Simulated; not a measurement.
**Run report: AlBH4S, single-point calculation**

AlBH4S, SMILES [BH2][AlH][SH], computed with RKS r2SCAN-D4/def2-TZVPP.

The geometry is a minimum found at another level. The geometry comes from this level: PBE0-D4/def2-TZVP.

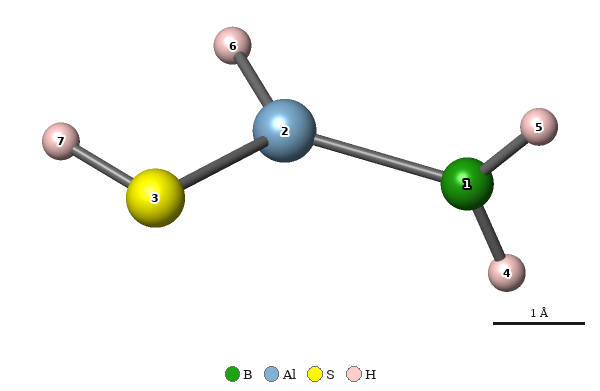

*The structure as given in the input (ball-and-stick view, seen at a tilt; atoms are numbered from 1 in the order of the input). Sticks mark near contacts.*

Bond lengths as drawn: Al–B 2.12 Å, Al–H 1.59 Å, Al–S 2.19 Å, B–H 1.20 Å and H–S 1.34 Å.

Summary:

| quantity | value |
| --- | --- |
| outcome | converged |
| total energy | −18172.1642 eV |
| mean-field energy | −18172.1369 eV |
| dispersion energy | −0.0273 eV |
| SCF solution under orbital rotations | stable |
| hardware | 2 threads of Arm Neoverse V2, 95 GiB of memory available, shared host |
| wall time | 3.7 s (CPU time 6.8 s) |
| peak memory | 0.19 GiB |

Input file:
```yaml
crystal:
  periodic: [false, false, false]
  atoms:
    - {symbol: B, position_ang: [-1.369780, 0.451220, -0.803862]}
    - {symbol: Al, position_ang: [0.310597, 0.161340, 0.453030]}
    - {symbol: S, position_ang: [1.658358, -1.504729, -0.012763]}
    - {symbol: H, position_ang: [-2.430258, -0.066733, -0.592641]}
    - {symbol: H, position_ang: [-1.335011, 1.153854, -1.774764]}
    - {symbol: H, position_ang: [0.682748, 1.052669, 1.714802]}
    - {symbol: H, position_ang: [2.483336, -1.247612, 1.016198]}
basis:
  gaussian: {orbitals: def2-TZVPP}
hamiltonian: {xc: r2scan, dispersion: d4}
```

Run as:
```bash
dft run in.yaml --threads 2 --pin off --events-out ev --progress --plain --max-ram 4352MiB
```

Log:
```
Functional definition: r2SCAN
  name "r2SCAN"
  cite "Furness, Kaplan, Ning, Perdew & Sun, J. Phys. Chem. Lett. 11, 8208 (2020) doi:10.1021/acs.jpclett.0c02405"
  cite "Furness, Kaplan, Ning, Perdew & Sun, J. Phys. Chem. Lett. 11, 9248 (2020) doi:10.1021/acs.jpclett.0c03077"
  parent r2scan
  parameter k0 = 0.174
  parameter k1 = 0.065
  parameter a1 = 4.9479
  exchange = r2scan_x(k0 = k0, k1 = k1, a1 = a1)
  correlation = r2scan_c
958 factors; their error is unknown
mean field evaluation 1: about -18169.9003 eV, gradient 2.6e1 eV
mean field evaluation 2: about -18170.4478 eV, gradient 2.4e1 eV
mean field evaluation 4: about -18172.1442 eV, gradient 1.7e0 eV
mean field evaluation 8: about -18172.1515 eV, gradient 6.7e-2 eV
mean field evaluation 16: about -18172.1368 eV, gradient 5.9e-5 eV
mean field -18172.13684453 eV, -667.8137115197 hartree, gradient 5.9e-5 eV, S^2 0.000000; 0 other end points of the search recorded, 0 dependent functions left out
reference -18172.13685826 eV, -667.8137120241 hartree; 19, 19 occupied and 152, 152 virtual orbitals, 958 factors
Total energy: -18172.16416250 eV, -667.8147154366 hartree
```
